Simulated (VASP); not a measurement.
# CSO: band edges, masses and strain, part 6 of 11

Wanted: where the band edges of CSO lie, how heavy the carriers are and how strain moves the gap. The start is a computed cell from the Materials Project.

VASP 6.6.1, plane waves and PAW; the level of theory is named at each step.

So far, least gap on mesh and path (eV): step 3 (bands on a dense mesh, PBEsol) 4.90; step 5 (bands with spin-orbit coupling, PBEsol, spin-orbit coupling) 4.91; step 8 (bands on the mesh of the strain series, PBEsol) 4.90.

## Step 9: Strained cell, atoms relaxed, strain hydrostatic -0.5 %

Level of this step: PBEsol; plane waves and PAW (C, S, O) (VASP).

Strain can move atoms inside the cell where symmetry leaves them free, so a relaxation comes before the gap is read.

INCAR

```
SYSTEM = CSO
PREC = Accurate
ENCUT = 520
EDIFF = 1E-06
NELM = 100
ISMEAR = 0
SIGMA = 0.02
LREAL = .FALSE.
ALGO = Normal
GGA = PS
NBANDS = 14
LORBIT = 11
LWAVE = .FALSE.
LCHARG = .FALSE.
KPAR = 4
IBRION = 2
NSW = 30
ISIF = 2
EDIFFG = -0.003
```

POSCAR

```
CSO
1.0
    2.5877124200     -3.6097216950      0.0000000000
    2.5877124200      3.6097216950      0.0000000000
   -0.9263350500      0.0000000000      4.1209148850
C S O
1 1 1
Direct
    0.5803402995      0.5803402995      0.2484106748
    0.3135718326      0.3135718326      0.9962053842
    0.7818988679      0.7818988679      0.4386629410
```

KPOINTS

```
Automatic mesh
0
Gamma
8 8 8
0 0 0
```

PAW data sets: C, S and O (PBE family, release 64).

The run is started by

```sh
$ mpirun -np 4 vasp_std
```

Log:

```text
[... set-up lines as in an earlier step ...]
 entering main loop
       N       E                     dE             d eps       ncg     rms          rms(c)
DAV:   1     0.852261781225E+02    0.85226E+02   -0.70503E+03  4200   0.947E+02
DAV:   2    -0.143751062238E+02   -0.99601E+02   -0.93507E+02  5922   0.205E+02
DAV:   3    -0.217352614987E+02   -0.73602E+01   -0.73130E+01  4980   0.617E+01
DAV:   4    -0.218186035594E+02   -0.83342E-01   -0.83311E-01  5118   0.784E+00
DAV:   5    -0.218201082082E+02   -0.15046E-02   -0.15046E-02  5214   0.998E-01    0.165E+01
DAV:   6    -0.207458468719E+02    0.10743E+01   -0.24981E+00  4434   0.168E+01    0.823E+00
DAV:   7    -0.205935241794E+02    0.15232E+00   -0.33890E-01  5058   0.700E+00    0.533E+00
DAV:   8    -0.205724961618E+02    0.21028E-01   -0.20492E-01  4968   0.295E+00    0.848E-01
DAV:   9    -0.205676087679E+02    0.48874E-02   -0.11562E-02  5286   0.111E+00    0.450E-01
DAV:  10    -0.205677517851E+02   -0.14302E-03   -0.49830E-03  4992   0.471E-01    0.153E-01
DAV:  11    -0.205677205983E+02    0.31187E-04   -0.18635E-04  5064   0.123E-01    0.324E-02
DAV:  12    -0.205677822613E+02   -0.61663E-04   -0.41232E-05  4752   0.526E-02    0.954E-03
DAV:  13    -0.205677919132E+02   -0.96519E-05   -0.84721E-06  5310   0.205E-02    0.393E-03
DAV:  14    -0.205677922626E+02   -0.34938E-06   -0.23663E-07  3816   0.510E-03
   1 F= -.20567792E+02 E0= -.20567792E+02  d E =-.205678E+02
 curvature:   0.00 expect dE= 0.000E+00 dE for cont linesearch  0.000E+00
 trial: gam= 0.00000 g(F)=  0.281E-01 g(S)=  0.000E+00 ort = 0.000E+00 (trialstep = 0.100E+01)
 search vector abs. value=  0.281E-01
 bond charge predicted
       N       E                     dE             d eps       ncg     rms          rms(c)
DAV:   1    -0.205195710432E+02    0.48221E-01   -0.56886E+00  4200   0.197E+01    0.988E-01
DAV:   2    -0.205236834260E+02   -0.41124E-02   -0.13735E-01  5280   0.299E+00    0.434E-01
DAV:   3    -0.205213731316E+02    0.23103E-02   -0.33220E-03  5226   0.603E-01    0.230E-01
DAV:   4    -0.205210116255E+02    0.36151E-03   -0.16156E-03  5178   0.354E-01    0.888E-02
DAV:   5    -0.205210136353E+02   -0.20097E-05   -0.49491E-05  4632   0.632E-02    0.347E-02
DAV:   6    -0.205210188257E+02   -0.51904E-05   -0.12120E-05  4656   0.256E-02    0.742E-03
DAV:   7    -0.205210194931E+02   -0.66739E-06   -0.77437E-07  4128   0.820E-03
   2 F= -.20521019E+02 E0= -.20521019E+02  d E =0.467728E-01
[... from here on, the cycles between the ionic steps are left out ...]
   3 F= -.20570243E+02 E0= -.20570243E+02  d E =-.245036E-02
   4 F= -.20559837E+02 E0= -.20559837E+02  d E =0.104057E-01
   5 F= -.20571101E+02 E0= -.20571101E+02  d E =-.858559E-03
   6 F= -.20571101E+02 E0= -.20571101E+02  d E =-.858286E-03
   7 F= -.20571100E+02 E0= -.20571100E+02  d E =0.128550E-05
   8 F= -.20571101E+02 E0= -.20571101E+02  d E =-.428600E-06
   9 F= -.20571101E+02 E0= -.20571101E+02  d E =0.467785E-06
 trial-energy change:    0.000000  1 .order    0.000000   -0.000001    0.000002
 step:   0.2083(harm=  0.2083)  dis= 0.00005  next Energy=   -20.571102 (dE=-0.170E-06)
 bond charge predicted
       N       E                     dE             d eps       ncg     rms          rms(c)
DAV:   1    -0.205711014257E+02   -0.67134E-06   -0.55770E-05  4200   0.613E-02    0.434E-03
DAV:   2    -0.205711014695E+02   -0.43784E-07   -0.15390E-06  3544   0.104E-02
  10 F= -.20571101E+02 E0= -.20571101E+02  d E =-.131986E-06
 curvature:  -0.16 expect dE=-0.571E-07 dE for cont linesearch -0.712E-09
 trial: gam= 0.30467 g(F)=  0.348E-06 g(S)=  0.000E+00 ort =-0.106E-06 (trialstep = 0.525E+00)
 search vector abs. value=  0.523E-06
 reached required accuracy - stopping structural energy minimisation
```

It took 66 s on 4 MPI ranks of Intel Xeon 6975P-C (Granite Rapids), shared host; peak memory 1.2 GiB; 3.6 min of CPU time.

OUTCAR, selected parts (step 9):

```text
   ENCUT  =  520.0 eV  38.22 Ry    6.18 a.u.   8.26  8.26  7.85*2*pi/ulx,y,z

   NELECT =      16.0000    total number of electrons

 E-fermi :  -2.5928

 k-point     1 :       0.0000    0.0000    0.0000
  band No.  band energies     occupation
    ...
      4      -6.9255      2.00000
      5      -6.8524      2.00000
      6      -6.6540      2.00000
      7      -2.9041      2.00000
      8      -2.7861      2.00000
      9       2.2088      0.00000
     10       2.2609      0.00000
     11       2.8814      0.00000
     12       5.7959      0.00000
     13       8.5485      0.00000
    ...

  Total        0.0504215     -0.1125795     -0.0395114      0.0000000      0.0000000     -0.0090528
  in kB        1.0493314     -2.3429148     -0.8222804      0.0000000      0.0000000     -0.1883991
  external PRESSURE =      -0.7052879 kB  Pullay stress =       0.0000000 kB

 POSITION                                       TOTAL-FORCE (eV/Angst)
 -----------------------------------------------------------------------------------
      2.77379      0.00000      1.02411        -0.001034      0.000000      0.000561
      0.69490      0.00000      4.10052         0.000486      0.000000     -0.001883
      3.64506      0.00000      1.81202         0.000547      0.000000      0.001322
 -----------------------------------------------------------------------------------
    total drift:                                0.000063      0.000000     -0.000401

  FREE ENERGIE OF THE ION-ELECTRON SYSTEM (eV)
  ---------------------------------------------------
  free  energy   TOTEN  =       -20.5711014695 eV

  energy  without entropy=      -20.5711014695  energy(sigma->0) =      -20.57110147

[... 4 parts as in an earlier step ...]

[... 13 further parts left out ...]
```

CONTCAR:

```
CSO
   1.00000000000000
     2.5877124199999999   -3.6097216950000002    0.0000000000000000
     2.5877124199999999    3.6097216950000002    0.0000000000000000
    -0.9263350500000000    0.0000000000000000    4.1209148850000004
  C               S               O
     1     1     1
Direct
     0.5804349488369290    0.5804349488369290    0.2485150174761788
     0.3123704024888212    0.3123704024888212    0.9950502657879802
     0.7830056486742458    0.7830056486742458    0.4397137167358398
```

The steps of the relaxation:

| step | energy less that of the first step (eV) | largest force (eV/Å) |
| --- | --- | --- |
| 1 | 0.0000 | 0.6125 |
| 2 | 0.0468 | 2.8406 |
| 3 | -0.0025 | 0.3464 |
| 4 | 0.0080 | 1.2111 |
| 5 | -0.0033 | 0.0033 |
| 6 | -0.0033 | 0.0056 |
| 7 | -0.0033 | 0.0204 |
| 8 | -0.0033 | 0.0043 |
| 9 | -0.0033 | 0.0093 |
| 10 | -0.0033 | 0.0019 |

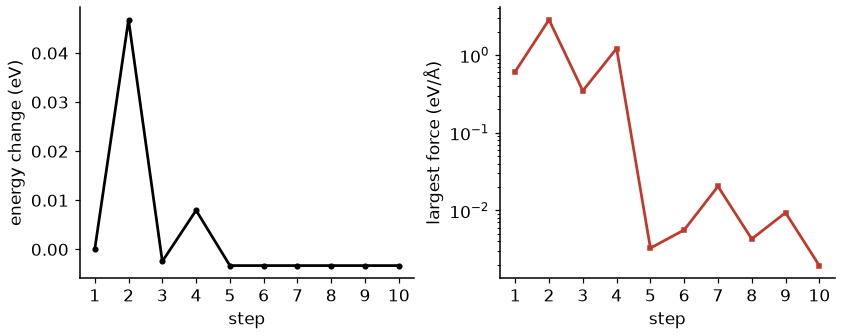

Energy and largest force along the relaxation.

Final coordinates:

```
C S O
1.0
     2.58771   -3.60972    0.00000
     2.58771    3.60972    0.00000
    -0.92634    0.00000    4.12091
C S O
1 1 1
Cartesian
  2.7738 0.0000 1.0241
  0.6949 0.0000 4.1005
  3.6451 0.0000 1.8120
```

This step gave:

```yaml
scf_cycles: 51
bands: 14
fermi_energy: -2.593 eV
pressure: -0.07053 GPa
conduction_bottom_at_k: -0.125, -0.125, 0.125
least_direct_gap_at_k: -0.125, 0, 0.125
gap_on_the_k_mesh: 4.896 eV
least_direct_gap_on_the_k_mesh: 4.966 eV
```

The relaxation ends 1.1 meV an atom lower, with a largest force of 0.0019 eV/Å.

## Step 10: Bands of the strained cell, strain hydrostatic -0.5 %

The gap is read at the strained, relaxed geometry.

Changes to INCAR since step 9:

```diff
@@ -10,3 +10,3 @@
 GGA = PS
-NBANDS = 14
+NBANDS = 21
 LORBIT = 11
@@ -15,5 +15,2 @@
 KPAR = 4
-IBRION = 2
-NSW = 30
 ISIF = 2
-EDIFFG = -0.003
```

POSCAR

```
CSO
1.0
    2.5877124200     -3.6097216950      0.0000000000
    2.5877124200      3.6097216950      0.0000000000
   -0.9263350500      0.0000000000      4.1209148850
C S O
1 1 1
Direct
    0.5804349488      0.5804349488      0.2485150175
    0.3123704025      0.3123704025      0.9950502658
    0.7830056487      0.7830056487      0.4397137167
```

KPOINTS is that of step 9.

KPOINTS_OPT

```
Line mode
16
Line-mode
Reciprocal
  0.00000000   0.00000000   0.00000000 GAMMA
  0.37847676   0.37847676  -0.54599140 Y

  0.37847676   0.37847676  -0.54599140 Y
  0.43642187   0.43642187  -0.47724065 F

  0.43642187   0.43642187  -0.47724065 F
  0.32053166   0.32053166   0.38525784 H

  0.32053166   0.32053166   0.38525784 H
  0.00000000   0.00000000   0.50000000 Z

  0.00000000   0.00000000   0.50000000 Z
  0.50000000  -0.50000000   0.50000000 I

  0.50000000  -0.50000000   0.50000000 I
  0.56357813  -0.43642187   0.47724065 F1

  0.67946834  -0.32053166  -0.38525784 H1
  0.62152324  -0.37847676  -0.45400860 Y1

  0.62152324  -0.37847676  -0.45400860 Y1
  0.50000000  -0.50000000   0.00000000 X

  0.50000000  -0.50000000   0.00000000 X
  0.00000000   0.00000000   0.00000000 GAMMA

  0.00000000   0.00000000   0.00000000 GAMMA
  0.50000000   0.00000000  -0.50000000 N

  0.50000000   0.00000000   0.00000000 M
  0.00000000   0.00000000   0.00000000 GAMMA
```

The run is started by

```sh
$ mpirun -np 4 vasp_std
```

Log:

```text
[... set-up lines as in an earlier step ...]
 entering main loop
       N       E                     dE             d eps       ncg     rms          rms(c)
DAV:   1     0.716918285653E+02    0.71692E+02   -0.65873E+03  6308   0.631E+02
DAV:   2    -0.162497097720E+02   -0.87942E+02   -0.82863E+02  8269   0.155E+02
DAV:   3    -0.217308771673E+02   -0.54812E+01   -0.54260E+01  7804   0.383E+01
DAV:   4    -0.217804810230E+02   -0.49604E-01   -0.49586E-01  7976   0.432E+00
DAV:   5    -0.217811209915E+02   -0.63997E-03   -0.63995E-03  7974   0.477E-01    0.162E+01
DAV:   6    -0.207501783257E+02    0.10309E+01   -0.16674E+00  7333   0.111E+01    0.823E+00
DAV:   7    -0.205980432650E+02    0.15214E+00   -0.23397E-01  7476   0.467E+00    0.518E+00
DAV:   8    -0.205734710212E+02    0.24572E-01   -0.14457E-01  7669   0.192E+00    0.933E-01
DAV:   9    -0.205709882210E+02    0.24828E-02   -0.69126E-03  7851   0.631E-01    0.431E-01
DAV:  10    -0.205710657442E+02   -0.77523E-04   -0.31120E-03  7663   0.291E-01    0.142E-01
DAV:  11    -0.205710323721E+02    0.33372E-04   -0.17124E-04  7371   0.777E-02    0.310E-02
DAV:  12    -0.205710923701E+02   -0.59998E-04   -0.34225E-05  7261   0.336E-02    0.116E-02
DAV:  13    -0.205711007903E+02   -0.84201E-05   -0.70363E-06  8020   0.139E-02    0.732E-03
DAV:  14    -0.205711013346E+02   -0.54432E-06   -0.34036E-07  6316   0.397E-03
   1 F= -.20571101E+02 E0= -.20571101E+02  d E =-.929097E-34
 Start KPOINTS_OPT (optional k-point list driver)
k-point batch [1-150\176]
       N       E                     dE             ncg
DAV:   1    -0.961830004932E+04   -0.76221E+05     6308
DAV:   2    -0.219901525594E+05   -0.12372E+05     8256
DAV:   3    -0.227805030534E+05   -0.79035E+03     7857
DAV:   4    -0.227875412791E+05   -0.70382E+01     7749
DAV:   5    -0.227876336857E+05   -0.92407E-01     7958
DAV:   6    -0.227876354739E+05   -0.17882E-02     8004
DAV:   7    -0.227876355155E+05   -0.41669E-04     7948
DAV:   8    -0.227876355164E+05   -0.89388E-06     5090
k-point batch [151-176\176]
       N       E                     dE             ncg
DAV:   1     0.542783018530E+05   -0.86685E+04     1092
DAV:   2     0.520533156430E+05   -0.22250E+04     1465
DAV:   3     0.519074096296E+05   -0.14591E+03     1347
DAV:   4     0.519060359931E+05   -0.13736E+01     1355
DAV:   5     0.519060182706E+05   -0.17723E-01     1370
DAV:   6     0.519060179369E+05   -0.33364E-03     1433
DAV:   7     0.519060179293E+05   -0.76082E-05     1356
DAV:   8     0.519060179292E+05   -0.16042E-06      901
```

Run time: 38 s. Hardware: 4 MPI ranks; peak memory 1.8 GiB.

From OUTCAR (step 10):

```text
   NELECT =      16.0000    total number of electrons

 E-fermi :  -2.5694

 k-point     1 :       0.0000    0.0000    0.0000
  band No.  band energies     occupation
    ...
      4      -6.9256      2.00000
      5      -6.8525      2.00000
      6      -6.6542      2.00000
      7      -2.9043      2.00000
      8      -2.7862      2.00000
      9       2.2086      0.00000
     10       2.2607      0.00000
     11       2.8809      0.00000
     12       5.7956      0.00000
     13       8.5485      0.00000
    ...

  Total        0.0510708     -0.1093284     -0.0382619      0.0000000      0.0000000     -0.0110789
  in kB        1.0628457     -2.2752557     -0.7962759      0.0000000      0.0000000     -0.2305646
  external PRESSURE =      -0.6695620 kB  Pullay stress =       0.0000000 kB

 POSITION                                       TOTAL-FORCE (eV/Angst)
 -----------------------------------------------------------------------------------
      2.77379      0.00000      1.02411        -0.000689      0.000000      0.000749
      0.69490      0.00000      4.10052         0.000652      0.000000     -0.001552
      3.64506      0.00000      1.81202         0.000037      0.000000      0.000803
 -----------------------------------------------------------------------------------
    total drift:                               -0.000334      0.000000     -0.000711

  FREE ENERGIE OF THE ION-ELECTRON SYSTEM (eV)
  ---------------------------------------------------
  free  energy   TOTEN  =       -20.5711013346 eV

  energy  without entropy=      -20.5711013346  energy(sigma->0) =      -20.57110133

[... 8 parts as in an earlier step ...]

[... 9 further parts left out ...]
```

This step gave:

```yaml
scf_cycles: 14
bands: 21
fermi_energy: -2.569 eV
pressure: -0.06696 GPa
least_gap_on_mesh_and_path: 4.884 eV
least_direct_gap_on_mesh_and_path: 4.963 eV
conduction_bottom_at_k: 0.07570, 0.07570, -0.1092
least_direct_gap_at_k: 0.07570, 0.07570, -0.1092
```

Electronic bands along the path, in eV, zero at the valence-band top; v1 is the highest filled band, c1 the lowest empty one:

| point | v4 | v3 | v2 | v1 | c1 | c2 | c3 | c4 |
| --- | --- | --- | --- | --- | --- | --- | --- | --- |
| Γ | -4.12 | -3.92 | -0.17 | -0.05 | 4.94 | 5.00 | 5.62 | 8.53 |
| Y | -4.41 | -4.18 | -0.33 | -0.29 | 5.33 | 5.48 | 7.41 | 9.19 |
| F | -4.43 | -4.37 | -0.46 | -0.45 | 5.58 | 5.73 | 7.78 | 9.18 |
| H | -4.40 | -4.03 | -0.20 | -0.12 | 5.12 | 5.24 | 7.20 | 9.23 |
| Z | -4.23 | -4.17 | -0.50 | 0.00 | 5.22 | 5.67 | 7.97 | 8.56 |
| I | -4.44 | -4.36 | -0.52 | -0.47 | 5.63 | 5.79 | 7.85 | 9.14 |
| F1 | -4.43 | -4.37 | -0.46 | -0.45 | 5.58 | 5.73 | 7.78 | 9.18 |
| jump to H1 | -4.40 | -4.03 | -0.20 | -0.12 | 5.12 | 5.24 | 7.20 | 9.23 |
| Y1 | -4.41 | -4.18 | -0.33 | -0.29 | 5.33 | 5.48 | 7.41 | 9.19 |
| X | -4.16 | -3.96 | -0.21 | -0.18 | 4.92 | 5.23 | 7.10 | 9.16 |
| Γ | -4.12 | -3.92 | -0.17 | -0.05 | 4.94 | 5.00 | 5.62 | 8.53 |
| N | -4.27 | -4.03 | -0.16 | -0.05 | 5.01 | 5.29 | 7.18 | 8.63 |
| jump to M | -4.28 | -4.15 | -0.41 | 0.00 | 5.13 | 5.49 | 7.99 | 8.67 |
| Γ | -4.12 | -3.92 | -0.17 | -0.05 | 4.94 | 5.00 | 5.62 | 8.53 |

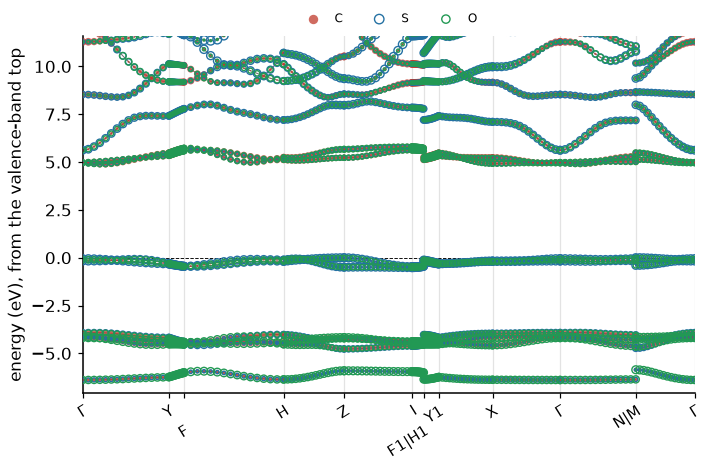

Electronic bands along the path; dots are coloured as in the legend, and their area grows with the weight.

Between step 8 and this run (strain hydrostatic -0.5 %) the value for the least gap on mesh and path moves from 4.90 eV to 4.88 eV.

## Step 11: Strained cell, atoms relaxed, strain hydrostatic 0.5 %

Changes to INCAR since step 10:

```diff
@@ -10,3 +10,3 @@
 GGA = PS
-NBANDS = 21
+NBANDS = 14
 LORBIT = 11
@@ -15,2 +15,5 @@
 KPAR = 4
+IBRION = 2
+NSW = 30
 ISIF = 2
+EDIFFG = -0.003
```

POSCAR

```
CSO
1.0
    2.6137195800     -3.6460003050      0.0000000000
    2.6137195800      3.6460003050      0.0000000000
   -0.9356449500      0.0000000000      4.1623311150
C S O
1 1 1
Direct
    0.5803402995      0.5803402995      0.2484106748
    0.3135718326      0.3135718326      0.9962053842
    0.7818988679      0.7818988679      0.4386629410
```

KPOINTS is that of step 10.

The run is started by

```sh
$ mpirun -np 4 vasp_std
```

Log:

```text
[... set-up lines as in an earlier step ...]
 entering main loop
       N       E                     dE             d eps       ncg     rms          rms(c)
DAV:   1     0.851573590894E+02    0.85157E+02   -0.70093E+03  4200   0.946E+02
DAV:   2    -0.142046559798E+02   -0.99362E+02   -0.93543E+02  5948   0.202E+02
DAV:   3    -0.216553649504E+02   -0.74507E+01   -0.74042E+01  5016   0.614E+01
DAV:   4    -0.217399775105E+02   -0.84613E-01   -0.84583E-01  5100   0.786E+00
[...]
DAV:  12    -0.205677873046E+02   -0.59402E-04   -0.39681E-05  4812   0.521E-02    0.110E-02
DAV:  13    -0.205677996598E+02   -0.12355E-04   -0.10965E-05  5124   0.233E-02    0.424E-03
DAV:  14    -0.205677999559E+02   -0.29608E-06   -0.23179E-07  4062   0.488E-03
   1 F= -.20567800E+02 E0= -.20567800E+02  d E =-.205678E+02
[...]
2 F= -.20516970E+02 E0= -.20516970E+02  d E =0.508302E-01
[...]
3 F= -.20570248E+02 E0= -.20570248E+02  d E =-.244833E-02
[...]
4 F= -.20559365E+02 E0= -.20559365E+02  d E =0.108834E-01
[...]
5 F= -.20571120E+02 E0= -.20571120E+02  d E =-.871997E-03
[...]
reached required accuracy - stopping structural energy minimisation
```

It took 52 s on 4 MPI ranks; peak memory 1.2 GiB; 2.7 min of CPU time.

Parts of OUTCAR (step 11):

```text
  Total        0.0037038     -0.1171558     -0.0771817      0.0000000      0.0000000     -0.0269836
  in kB        0.0748031     -2.3660945     -1.5587726      0.0000000      0.0000000     -0.5449649
  external PRESSURE =      -1.2833547 kB  Pullay stress =       0.0000000 kB

 POSITION                                       TOTAL-FORCE (eV/Angst)
 -----------------------------------------------------------------------------------
      2.80080      0.00000      1.03357        -0.001915      0.000000     -0.001631
      0.71242      0.00000      4.15132         0.000881      0.000000     -0.000466
      3.67203      0.00000      1.82147         0.001034      0.000000      0.002097
 -----------------------------------------------------------------------------------
    total drift:                               -0.001460      0.000000     -0.001144

  FREE ENERGIE OF THE ION-ELECTRON SYSTEM (eV)
  ---------------------------------------------------
  free  energy   TOTEN  =       -20.5711202846 eV

  energy  without entropy=      -20.5711202846  energy(sigma->0) =      -20.57112028

[... 2 parts as in an earlier step ...]

[... 2 further parts left out ...]
[key lines of the parts left out:]
E-fermi :  -2.7748
```

Relaxation path:

| step | energy less that of the first step (eV) | largest force (eV/Å) |
| --- | --- | --- |
| 1 | 0.0000 | 0.5952 |
| 2 | 0.0508 | 3.4534 |
| 3 | -0.0024 | 0.3425 |
| 4 | 0.0084 | 1.2990 |
| 5 | -0.0033 | 0.0025 |

The relaxed structure:

```
C S O
1.0
     2.61372   -3.64600    0.00000
     2.61372    3.64600    0.00000
    -0.93564    0.00000    4.16233
C S O
1 1 1
Direct
  0.58023 0.58023 0.24832
  0.31480 0.31480 0.99736
  0.78078 0.78078 0.43761
```

The relaxation ends 1.1 meV an atom lower, with a largest force of 0.0025 eV/Å.

[end of part 6 of 11]

[Lines on the potential files, build, host, timing and source positions are cut from VASP's logs without a mark.]

[Logs are printed without paths, hosts, clocks, repeated set-up lines and the standing remarks that a program may print on its own settings, such as how far it seeks lower states.]

[Hosts, paths, dates, database ids (printed as entryN), source tags and the programs' standing remarks are cut or masked in the printed files.]

[In band tables of VASP the shares of atoms and orbitals are scaled to a sum of 1 inside the atoms' spheres.]
